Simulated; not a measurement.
# FeB4: from the listed structure to its properties, part 2 of 4

Aim: for FeB4, relax cell and atoms, compute bands, density of states and charges and compare with the cell as listed.

DFT PBE, scalar-relativistic, plane waves, PAW.

## (3) Full relaxation

input.yaml

```yaml
crystal:
  lattice:
    - [4.5786, 0.0, 0.0]
    - [0.0, 5.2981, 0.0]
    - [0.0, 0.0, 2.9991]
  atoms:
    - { symbol: Fe, position: [0.0, 0.0, 0.0] }
    - { symbol: Fe, position: [0.5, 0.5, 0.5] }
    - { symbol: B, position: [0.2487, 0.3123, 0.0] }
    - { symbol: B, position: [0.7513, 0.6877, 0.0] }
    - { symbol: B, position: [0.7487, 0.1877, 0.5] }
    - { symbol: B, position: [0.2513, 0.8123, 0.5] }
    - { symbol: B, position: [0.3411, 0.1263, 0.5] }
    - { symbol: B, position: [0.6589, 0.8737, 0.5] }
    - { symbol: B, position: [0.8411, 0.3737, 0.0] }
    - { symbol: B, position: [0.1589, 0.6263, 0.0] }
basis:
  ecutwfc: 420
kpoints:
  mp_grid: { grid: [8, 8, 12] }
hamiltonian:
  xc: pbe
scf:
  occupations: { method: gaussian, width: 0.1 }
output:
  forces: true
  stress: true
  eigenvalues: true
relax:
  adjacent_minimum: "off"
  f_tol: 0.005
  max_steps: 80
  cell: { stress_tol: 0.05 }
```

Launch:

```
dft run input.yaml --threads 2 --pin off --max-ram 5120MiB --backend cpu --events-out ev --progress --plain --runs-dir out
```

Standard output:

```text
Warning: RAYON_NUM_THREADS=2 ignored (pool sized by the plan → 2); use --threads N
Engine: dft, aarch64-unknown-linux-gnu
Pseudopotentials: kind: paw
Pseudopotential: Fe, paw, valence charge 16, recommended cutoff 420 eV (normal), Fe.paw
Pseudopotential: B, paw, valence charge 3, recommended cutoff 420 eV (normal), B.paw
Functional definition: PBE
  parameter kappa = 0.804
  parameter beta = 0.06672455060314922
  exchange = pbe_x(kappa = kappa, mu = beta*pi^2/3)
  correlation = pbe_c(beta = beta)
Crystal: 10 atoms, lattice volume = 72.752 Å³
Basis set: ecut = 420 eV, 1421 PW (Γ), exchange–correlation on 64×72×48 points (8 copies of the dense FFT grid, shifted against one another)
Bands: 38, of which v1, the nominal top of the filled ones, is band 28 counted from 1 (27 counted from 0)
Symmetry: 8 space group operations
Space group: Pnnm (ITA 58), of the structure as read, at distance tolerance 4.2e-5 Å
k-points: 175 of 768
Non-local potential: Fe, projectors of the file, l = 0: 3, l = 1: 2, l = 2: 3, l = 3: 1
Non-local potential: B, projectors of the file, l = 0: 2, l = 1: 2, l = 2: 1
PAW form: soft (Blöchl's): semilocal exchange-correlation on the pseudo side does not see the compensation charge
PAW one-centre angular grid: Fe, 590 points (default); XC on 64 Gauss nodes
PAW one-centre angular grid: B, 110 points (default); XC on 64 Gauss nodes
Initial density: superposition of atomic densities (neutral atoms: chi_scale 0, normalization atom), corrected by the library's trained network
Initial wavefunctions: pseudopotential atomic-orbital guess
Functional: x = pbe(κ = 0.804, μ = 0.2195149727645171), c = pbe(β = 0.06672455060314922)
SCF iter   1: F=—  HF=-10210.085749 eV  |F-HF|=—  |Δ(HF+E_count)|=         —  Δρ=2.60e-2  dr2=3.15e-1  ethr=1.77e-3  ⟨swp⟩=5.6  Hψ=27690  notcnv=0  defer=64
preconditioner: auto → Kerker (q_TF=auto, 2.612 Å⁻¹)  [metal: Δε(μ)=0.004 eV  Ē_g=9.266 eV  σ=0.100 eV  W_gap=0.02  n_scr=20 (ndim 8)  ℏωp=27.5 eV  f_vac=0.000  D(μ)=3.91/eV (n_scr^D=38)]
SCF iter   2: F=—  HF=-10210.038103 eV  |F-HF|=—  |Δ(HF+E_count)|=   4.76e-2  Δρ=1.10e-2  dr2=7.23e-2  ethr=5.63e-4  ⟨swp⟩=2.0  Hψ=8967  notcnv=0  defer=393
SCF iter   3: F=—  HF=-10210.024491 eV  |F-HF|=—  |Δ(HF+E_count)|=   1.36e-2  Δρ=2.07e-3  dr2=4.35e-3  ethr=1.29e-4  ⟨swp⟩=1.4  Hψ=6630  notcnv=0  defer=393
SCF iter   4: F=—  HF=-10210.023833 eV  |F-HF|=—  |Δ(HF+E_count)|=   6.58e-4  Δρ=4.63e-4  dr2=9.69e-5  ethr=7.77e-6  ⟨swp⟩=2.2  Hψ=9212  notcnv=0  defer=393
SCF iter   5: F=—  HF=-10210.023818 eV  |F-HF|=—  |Δ(HF+E_count)|=   1.42e-5  Δρ=1.19e-4  dr2=7.91e-6  ethr=1.73e-7  ⟨swp⟩=2.9  Hψ=10887  notcnv=0  defer=393
SCF iter   6: F=—  HF=-10210.023817 eV  |F-HF|=—  |Δ(HF+E_count)|=   1.64e-6  Δρ=3.41e-5  dr2=8.20e-7  ethr=1.41e-8  ⟨swp⟩=2.5  Hψ=9907  notcnv=0  defer=393
SCF iter   7: F=—  HF=-10210.023817 eV  |F-HF|=—  |Δ(HF+E_count)|=   1.66e-8  Δρ=1.46e-5  dr2=1.29e-7  ethr=1.79e-10  ⟨swp⟩=9.3  Hψ=28664  notcnv=0
SCF iter   8: F=-10210.023817 eV  HF=-10210.023817 eV  |F-HF|=8.60e-10  |Δ(HF+E_count)|=   2.23e-9  Δρ=3.90e-6  dr2=8.92e-9  ethr=1.79e-10  ⟨swp⟩=3.9  Hψ=19667  notcnv=0
SCF 1 converged in 8 iterations: F = -10210.023817 eV  dr2 = 8.92e-9
relax step   1: F+E_penalty+E_count = -10210.02381672 eV  Δ(F+E_penalty+E_count) = +0.000e0 eV  max|allowed force component| = 2.955e-2 eV/Å  Δτ_max = 0.0000 Å  P = -3.930 GPa  Ω = 72.752 Å³  (8 SCF iters, dr2 threshold 1.00e-7 eV, accepted)
Crystal: 10 atoms, lattice volume = 72.204 Å³
Basis set: ecut = 420 eV, 1409 PW (Γ), exchange–correlation on 64×72×48 points (8 copies of the dense FFT grid, shifted against one another)
Initial density: handed on by an earlier stage of this run
Initial wavefunctions: those handed on with the density
iter 1 solved again at ethr=3.95e-6 eV; its pass at ethr=3.10e-3 eV (dr2=2.21e-3 eV) is discarded
SCF iter   1: F=—  HF=-10210.040413 eV  |F-HF|=—  |Δ(HF+E_count)|=         —  Δρ=1.86e-3  dr2=1.65e-3  ethr=3.95e-6  ⟨swp⟩=2.0  Hψ=32676  notcnv=0
preconditioner: auto → Kerker (q_TF=auto, 2.615 Å⁻¹)  [metal: Δε(μ)=0.009 eV  Ē_g=9.328 eV  σ=0.100 eV  W_gap=0.05  n_scr=20 (ndim 8)  ℏωp=27.6 eV  f_vac=0.000  D(μ)=3.83/eV (n_scr^D=38)]
SCF iter   2: F=—  HF=-10210.040279 eV  |F-HF|=—  |Δ(HF+E_count)|=   1.33e-4  Δρ=8.43e-4  dr2=3.71e-4  ethr=2.95e-6  ⟨swp⟩=1.0  Hψ=6654  notcnv=0
SCF iter   3: F=—  HF=-10210.040233 eV  |F-HF|=—  |Δ(HF+E_count)|=   4.65e-5  Δρ=1.97e-4  dr2=3.14e-5  ethr=6.62e-7  ⟨swp⟩=1.1  Hψ=6866  notcnv=0
SCF iter   4: F=—  HF=-10210.040229 eV  |F-HF|=—  |Δ(HF+E_count)|=   3.45e-6  Δρ=9.26e-5  dr2=6.68e-6  ethr=5.61e-8  ⟨swp⟩=2.6  Hψ=11705  notcnv=0
iter 5 did not close the SCF: its close was put off for the readings that it lacked (scf_convergence_deferred on its scf_iter line)
SCF iter   5: F=-10210.040230 eV  HF=-10210.040230 eV  |F-HF|=4.01e-8  |Δ(HF+E_count)|=   2.93e-7  Δρ=1.98e-5  dr2=2.10e-7  ethr=1.19e-8  ⟨swp⟩=2.5  Hψ=9829  notcnv=0
SCF iter   6: F=-10210.040230 eV  HF=-10210.040230 eV  |F-HF|=4.20e-10  |Δ(HF+E_count)|=   7.25e-8  Δρ=6.97e-6  dr2=2.52e-8  ethr=3.75e-10  ⟨swp⟩=2.7  Hψ=23290  notcnv=0
SCF 2 converged in 6 iterations: F = -10210.040230 eV  dr2 = 2.52e-8
relax step   2: F+E_penalty+E_count = -10210.04022965 eV  Δ(F+E_penalty+E_count) = -1.641e-2 eV  max|allowed force component| = 3.421e-2 eV/Å  Δτ_max = 0.0046 Å  P = -2.003 GPa  Ω = 72.204 Å³  energy of the carried Pulay correction = +9.905e-4 eV  (6 SCF iters, dr2 threshold 1.00e-6 eV, accepted)
Crystal: 10 atoms, lattice volume = 71.659 Å³
Basis set: ecut = 420 eV, 1393 PW (Γ), exchange–correlation on 64×72×48 points (8 copies of the dense FFT grid, shifted against one another)
iter 1 solved again at ethr=9.00e-6 eV; its pass at ethr=3.10e-3 eV (dr2=5.04e-3 eV) is discarded
SCF iter   1: F=—  HF=-10210.046012 eV  |F-HF|=—  |Δ(HF+E_count)|=         —  Δρ=2.49e-3  dr2=3.92e-3  ethr=9.00e-6  ⟨swp⟩=2.4  Hψ=31029  notcnv=0
preconditioner: auto → Kerker (q_TF=auto, 2.618 Å⁻¹)  [metal: Δε(μ)=0.004 eV  Ē_g=9.386 eV  σ=0.100 eV  W_gap=0.02  n_scr=20 (ndim 8)  ℏωp=27.7 eV  f_vac=0.000  D(μ)=3.73/eV (n_scr^D=38)]
SCF iter   2: F=—  HF=-10210.045607 eV  |F-HF|=—  |Δ(HF+E_count)|=   4.05e-4  Δρ=1.10e-3  dr2=8.62e-4  ethr=7.00e-6  ⟨swp⟩=1.0  Hψ=6650  notcnv=0
SCF iter   3: F=—  HF=-10210.045458 eV  |F-HF|=—  |Δ(HF+E_count)|=   1.49e-4  Δρ=2.11e-4  dr2=3.98e-5  ethr=1.54e-6  ⟨swp⟩=1.0  Hψ=6650  notcnv=0
SCF iter   4: F=—  HF=-10210.045454 eV  |F-HF|=—  |Δ(HF+E_count)|=   3.38e-6  Δρ=1.06e-4  dr2=9.11e-6  ethr=7.11e-8  ⟨swp⟩=2.4  Hψ=10370  notcnv=0
iter 5 did not close the SCF: its close was put off for the readings that it lacked (scf_convergence_deferred on its scf_iter line)
SCF iter   5: F=-10210.045455 eV  HF=-10210.045455 eV  |F-HF|=7.56e-8  |Δ(HF+E_count)|=   3.52e-7  Δρ=2.10e-5  dr2=3.21e-7  ethr=1.63e-8  ⟨swp⟩=2.3  Hψ=9581  notcnv=0
SCF iter   6: F=-10210.045455 eV  HF=-10210.045455 eV  |F-HF|=8.01e-9  |Δ(HF+E_count)|=   1.18e-7  Δρ=1.05e-5  dr2=3.91e-8  ethr=5.73e-10  ⟨swp⟩=3.0  Hψ=24479  notcnv=0
SCF 3 converged in 6 iterations: F = -10210.045455 eV  dr2 = 3.91e-8
relax step   3: F+E_penalty+E_count = -10210.04545492 eV  Δ(F+E_penalty+E_count) = -5.225e-3 eV  max|allowed force component| = 1.722e-2 eV/Å  Δτ_max = 0.0035 Å  P = +0.098 GPa  Ω = 71.659 Å³  energy of the carried Pulay correction = +1.982e-3 eV  (6 SCF iters, dr2 threshold 1.00e-6 eV, accepted)
[... 12 lines left out ...]
relax step   4: F+E_penalty+E_count = -10210.04557495 eV  Δ(F+E_penalty+E_count) = -1.200e-4 eV  max|allowed force component| = 1.309e-2 eV/Å  Δτ_max = 0.0012 Å  P = +0.066 GPa  Ω = 71.671 Å³  energy of the carried Pulay correction = +1.960e-3 eV  (6 SCF iters, dr2 threshold 5.94e-8 eV, accepted)
[... 11 lines left out ...]
relax step   5: F+E_penalty+E_count = -10210.04557880 eV  Δ(F+E_penalty+E_count) = -3.848e-6 eV  max|allowed force component| = 1.559e-2 eV/Å  Δτ_max = 0.0031 Å  P = +0.064 GPa  Ω = 71.680 Å³  energy of the carried Pulay correction = +1.943e-3 eV  (6 SCF iters, dr2 threshold 1.98e-8 eV, accepted)
[... 12 lines left out ...]
relax step   6: F+E_penalty+E_count = -10210.04564560 eV  Δ(F+E_penalty+E_count) = -6.680e-5 eV  max|allowed force component| = 2.833e-3 eV/Å  Δτ_max = 0.0012 Å  P = -0.008 GPa  Ω = 71.695 Å³  energy of the carried Pulay correction = +1.918e-3 eV  (6 SCF iters, dr2 threshold 8.38e-8 eV, accepted)
Initial wavefunctions: pseudopotential atomic-orbital guess (no wavefunctions were taken with the density)
iter 1 solved again at ethr=1.82e-7 eV; its pass at ethr=3.10e-3 eV (dr2=1.02e-4 eV) is discarded
SCF iter   1: F=—  HF=-10210.043793 eV  |F-HF|=—  |Δ(HF+E_count)|=         —  Δρ=2.13e-4  dr2=8.48e-7  ethr=1.82e-7  ⟨swp⟩=3.0  Hψ=44346  notcnv=0
SCF iter   2: F=—  HF=-10210.043929 eV  |F-HF|=—  |Δ(HF+E_count)|=   1.35e-4  Δρ=1.08e-4  dr2=2.17e-7  ethr=1.51e-9  ⟨swp⟩=1.7  Hψ=7246  notcnv=0
SCF iter   3: F=—  HF=-10210.043971 eV  |F-HF|=—  |Δ(HF+E_count)|=   4.21e-5  Δρ=1.88e-6  dr2=4.16e-10  ethr=3.87e-10  ⟨swp⟩=2.1  Hψ=9219  notcnv=0
iter 4 did not close the SCF: its close was put off for the readings that it lacked (scf_convergence_deferred on its scf_iter line)
SCF iter   4: F=-10210.043971 eV  HF=-10210.043971 eV  |F-HF|=1.24e-10  |Δ(HF+E_count)|=   4.25e-9  Δρ=4.69e-7  dr2=9.07e-11  ethr=1.00e-12  ⟨swp⟩=2.0  Hψ=11531  notcnv=0
iter 5 did not close the SCF: its close was put off for the readings that it lacked (scf_convergence_deferred on its scf_iter line)
SCF iter   5: F=-10210.043971 eV  HF=-10210.043971 eV  |F-HF|=1.82e-12  |Δ(HF+E_count)|=  1.80e-10  Δρ=8.02e-8  dr2=3.50e-12  ethr=1.00e-12  ⟨swp⟩=1.0  Hψ=6650  notcnv=0
iter 6 did not close the SCF: its close was put off for the readings that it lacked (scf_convergence_deferred on its scf_iter line)
SCF iter   6: F=-10210.043971 eV  HF=-10210.043971 eV  |F-HF|=5.46e-12  |Δ(HF+E_count)|=  5.46e-12  Δρ=3.62e-8  dr2=9.77e-13  ethr=1.00e-12  ⟨swp⟩=1.0  Hψ=6650  notcnv=0
iter 7 did not close the SCF: its close was put off for the readings that it lacked (scf_convergence_deferred on its scf_iter line)
SCF iter   7: F=-10210.043971 eV  HF=-10210.043971 eV  |F-HF|=1.82e-12  |Δ(HF+E_count)|=    0.00e0  Δρ=1.18e-8  dr2=8.72e-14  ethr=1.00e-12  ⟨swp⟩=1.0  Hψ=6650  notcnv=0
SCF iter   8: F=-10210.043971 eV  HF=-10210.043971 eV  |F-HF|=0.00e0  |Δ(HF+E_count)|=  1.82e-12  Δρ=3.13e-9  dr2=7.36e-15  ethr=1.00e-12  ⟨swp⟩=1.7  Hψ=14867  notcnv=0
SCF 7 converged in 8 iterations: F = -10210.043971 eV  dr2 = 7.36e-15
relax step   7: F+E_penalty+E_count = -10210.04397103 eV  Δ(F+E_penalty+E_count) = +1.675e-3 eV  max|allowed force component| = 2.916e-3 eV/Å  Δτ_max = 0.0000 Å  P = -0.034 GPa  Ω = 71.695 Å³  stress off target by 4.95e-2 GPa  SCF on the basis re-selected at this cell (its energy is not comparable with the rows above)  (8 SCF iters)
basis re-selected at this cell: Δ(F+E_penalty+E_count) = +1.675e-3 eV, ΔP = -0.025 GPa vs the last step (what re-selecting the basis moved, of the pressure what is left beyond the Pulay correction that the steps carried, after the strain that the cell walked since its last selection, with what the two solves' SCF thresholds leave and, on support functions, any second-order correction that the steps lacked; it is no measure of the basis error at this ecutwfc). This SCF's stress stands 4.95e-2 GPa from its target on what of the cell is left free (relax.cell.stress_tol is 5.00e-2 GPa) and its largest allowed force component is 2.92e-3 eV/Å (relax.f_tol is 5.00e-3 eV/Å): within both
SCF converged after 8 iterations
Free energy (F): -10210.043971 eV
Harris-Foulkes:  -10210.043971 eV  (|F-HF|=0.00e0)
Internal energy: -10210.025444 eV  (E = F + TS)
E sigma→0 (E₀):  -10210.034708 eV
Entropy (-TS):   -0.018527 eV (-1.853 meV/atom)
Fermi energy:    14.734704 eV
--- Per-component energies (eV) ---
  E_band       = -410.965469
  E_kinetic    = 1111.854529
  E_local      = -5814.830518  (includes V_loc(G=0)·N_el)
  E_nonlocal   = 511.546158
  E_hartree    = 2502.866341
  E_xc         = -500.936251
  E_vxc        = -619.893083  (∫ρ·V_xc dr)
  E_paw        = -3353.096991  (= ΣΔE_a)
  E_vpaw       = -605.376926  (= ΣTr[D̂ρ^β])
  E_aug_tail   = 0.001691  (compensation charges beyond the density's cutoff)
  E_ewald      = -4667.430403
  E_smearing   = -0.018527  (= −TS)
  E_closure    = -0.000000  (closes the sum)
  Σ components = -10210.043971   (vs F -10210.043971, Δ=0.00e0)
--- Forces (eV/Å), atoms counted from 1 ---
  atom   1  Fe     0.00000000     0.00000000     0.00000000
  atom   2  Fe     0.00000000     0.00000000     0.00000000
  atom   3  B     -0.00006925     0.00028731     0.00000000
  atom   4  B      0.00006925    -0.00028731    -0.00000000
  atom   5  B     -0.00006925    -0.00028731     0.00000000
  atom   6  B      0.00006925     0.00028731    -0.00000000
  atom   7  B     -0.00128746    -0.00291586     0.00000000
  atom   8  B      0.00128746     0.00291586    -0.00000000
  atom   9  B     -0.00128746     0.00291586    -0.00000000
  atom  10  B      0.00128746    -0.00291586     0.00000000
  max |Σ_I F_I| component: 8.67e-19 eV/Å
--- Stress (GPa, compression-positive) ---
       -0.049504       0.000000      -0.000000
        0.000000      -0.035793      -0.000000
       -0.000000      -0.000000      -0.015261
  P = ⅓ Tr σ = -0.0335 GPa (-0.335 kbar)
--- Band table (eV; the first three rows and the last of 175) ---
  k-point 0: bands = ["-73.0114", "-73.0112", "-39.3893", "-39.3851", "-39.1428", "-39.1403", "-38.8172", "-38.8156", "-0.9988", "2.7444", "3.1803", "4.8555", "5.5839", "6.5915", "8.1915", "8.6763", "9.0790", "9.6480", "10.2758", "10.4764", "10.5202", "11.3333", "11.5605", "12.3995", "12.6523", "12.8183", "13.5199", "14.8882", "15.6980", "15.9682", "16.9769", "17.4497", "17.9029", "18.0002", "18.0466", "19.9313", "20.2030", "20.9739"]
  k-point 1: bands = ["-73.0112", "-73.0110", "-39.3890", "-39.3849", "-39.1425", "-39.1400", "-38.8199", "-38.8183", "-0.9047", "2.8145", "3.2554", "4.9043", "5.6950", "6.6512", "8.1267", "8.7290", "9.1165", "9.4981", "9.6336", "10.2378", "10.5137", "11.4585", "11.8068", "12.2553", "12.5138", "12.7365", "13.5630", "15.0291", "15.5240", "15.9530", "16.6087", "17.0812", "17.2657", "18.0437", "18.6250", "20.6381", "20.6513", "21.1315"]
  k-point 2: bands = ["-73.0107", "-73.0106", "-39.3881", "-39.3844", "-39.1416", "-39.1394", "-38.8274", "-38.8260", "-0.6243", "3.0104", "3.4799", "5.0488", "6.0217", "6.8207", "7.9431", "8.2541", "8.8798", "9.1988", "9.5257", "9.6012", "10.4796", "11.1359", "11.9167", "12.2225", "12.2711", "12.5086", "13.6656", "15.1432", "15.2164", "15.9041", "16.3231", "16.4245", "16.5843", "17.8920", "19.0594", "21.1997", "21.7907", "21.9919"]
  k-point 174: bands = ["-73.0087", "-73.0087", "-39.3835", "-39.3835", "-39.1374", "-39.1374", "-38.8575", "-38.8575", "3.0629", "3.0629", "4.9074", "4.9074", "5.3342", "5.3342", "5.4374", "5.4374", "9.4393", "9.4393", "10.0920", "10.0920", "10.9205", "10.9205", "11.2033", "11.2033", "12.3480", "12.3480", "13.9395", "13.9395", "14.3359", "14.3359", "17.3944", "17.3944", "17.8746", "17.8746", "19.7972", "19.7972", "20.1181", "20.1181"]
--- Relaxed structure (6 steps of the walk, 6 accepted, 1 SCFs on fresh bases) ---
  F+E_penalty+E_count = -10210.04397103 eV   max|allowed force component| = 2.916e-3 eV/Å   (the final SCF, on the basis selected at the relaxed cell)
  cell:  # Å, volume = 71.6945 Å³
    - [4.518734008642413, -1.0561625641960232e-34, 2.7781449841778853e-18]
    - [-3.055372593117575e-35, 5.278954812204915, -2.7497838607144657e-34]
    - [1.819755956416349e-18, -1.5565725027214952e-34, 3.0055319451456817]
  atoms:
    - { symbol: Fe, position: [4.735954975256721e-21, -1.0231990453988249e-20, -6.421692989187543e-36] }
    - { symbol: Fe, position: [0.5, 0.5, 0.5] }
    - { symbol: B, position: [0.2490645746903104, 0.31285473344562126, -3.0896444658906476e-20] }
    - { symbol: B, position: [0.7509354253096897, 0.6871452665543788, 3.0896444658906717e-20] }
    - { symbol: B, position: [0.7490645746903104, 0.18714526655437877, 0.5] }
    - { symbol: B, position: [0.2509354253096896, 0.8128547334456214, 0.5] }
    - { symbol: B, position: [0.3389137801996554, 0.12690409514825418, 0.5] }
    - { symbol: B, position: [0.6610862198003445, 0.873095904851746, 0.5] }
    - { symbol: B, position: [0.8389137801996555, 0.3730959048517457, 1.8527457025621695e-19] }
    - { symbol: B, position: [0.16108621980034454, 0.6269040951482542, -1.8527457025621686e-19] }
```

Run time: 1.9 min. Hardware: 2 threads of Arm Neoverse V1, shared host; peak memory 0.6 GiB.

The steps of the relaxation:

```csv
step,energy from step 1 (eV/cell),largest force component (eV/Å),pressure (GPa),volume (Å³)
1,0.0000,0.0296,-3.93,72.75
2,-0.0164,0.0342,-2.00,72.20
3,-0.0216,0.0172,0.10,71.66
4,-0.0218,0.0131,0.07,71.67
5,-0.0218,0.0156,0.06,71.68
6,-0.0218,0.0028,-0.01,71.69
7,-0.0202,0.0029,-0.03,71.69
```

Step 1 is the start. Step 7 repeats the geometry before it on a plane-wave basis chosen anew for that cell, so its energy need not be comparable with the rows above.

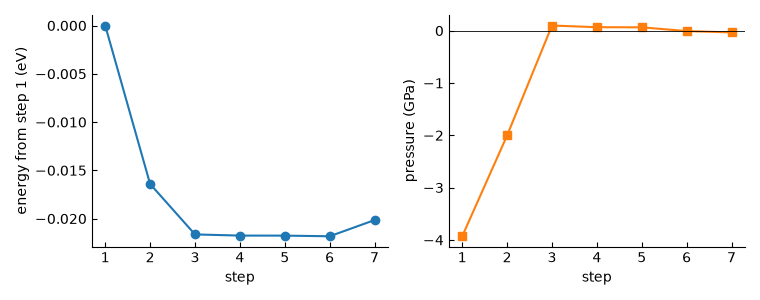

Energy and pressure along the relaxation.

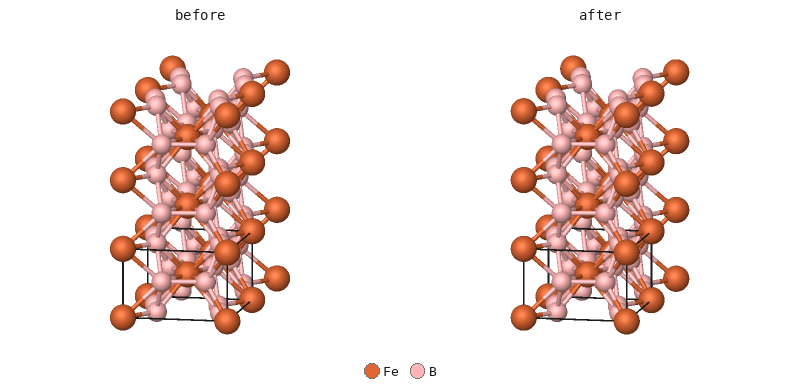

Before and after, at one scale. The change is too small to see at this scale.

|  | before | after | change |
| --- | --- | --- | --- |
| a (Å) | 4.579 | 4.519 | -1.3 % |
| b (Å) | 5.298 | 5.279 | -0.4 % |
| c (Å) | 2.999 | 3.006 | +0.2 % |
| volume (Å³/atom) | 7.28 | 7.17 | -1.5 % |
| shortest distance (Å) | 1.714 | 1.705 | -0.5 % |
| space group (0.01 Å) | Pnnm | Pnnm | same |

Forces and stress were held to the start's 8 operations: a distortion of lower symmetry was not tested.

(Part 2 of 4 ends here.)
